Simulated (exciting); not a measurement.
# X-ray absorption near the Se K edge of Li₂Se, electron and core hole interacting

Li₂Se in the cubic space group Fm3̄m, with a = 6.005 Å. The absorbing Se atom has eight Li at 2.60 Å as nearest neighbours. The all-electron program exciting solved the Bethe–Salpeter equation for the Se K edge on PBE bands, with 21 empty bands on 5 × 5 × 5 k-points and a Lorentzian half width of 1.17 eV. The legend names which part of the interaction between the excited electron and the core hole is kept.

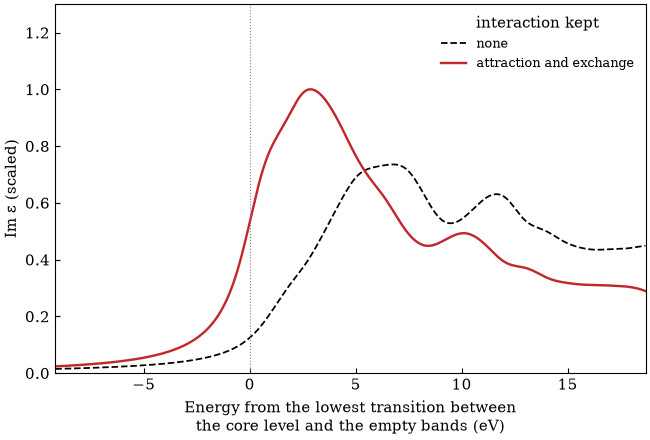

In the range drawn the curve without any interaction is highest at 6.8 eV, the one with the full interaction at 2.9 eV. Of the absorption drawn, the part below 3 eV rises from 12 to 32 %: the attraction between the electron and the hole moves weight down. The first bright line lies within 0.1 eV of the plot's zero. On 125 k-points such energies aren't converged. Fine structure above the first lines is partly a ripple of the mesh.

Values given without a source come from calculations.

Measured cost of this study's runs, whether or not they are used above (exciting, PBE, LAPW, Li2Se, 3 atoms), on shared hosts:

| run | k-mesh | empty bands | hardware | runs | wall time |
| --- | --- | --- | --- | --- | --- |
| SCF | 4×4×4 | – | 4 MPI ranks of Arm Neoverse V1 | 2 | 16 to 20 s each |
| core-level BSE | 5×5×5 | 21 | 4 MPI ranks of Arm Neoverse V1 | 1 | 20 min |
| independent-particle core spectrum, from stored matrix elements | 5×5×5 | 21 | 4 threads of Arm Neoverse V1 | 1 | 1.5 s |

Each time is that of one step. Some steps read the files of earlier runs, which need not all be listed here.
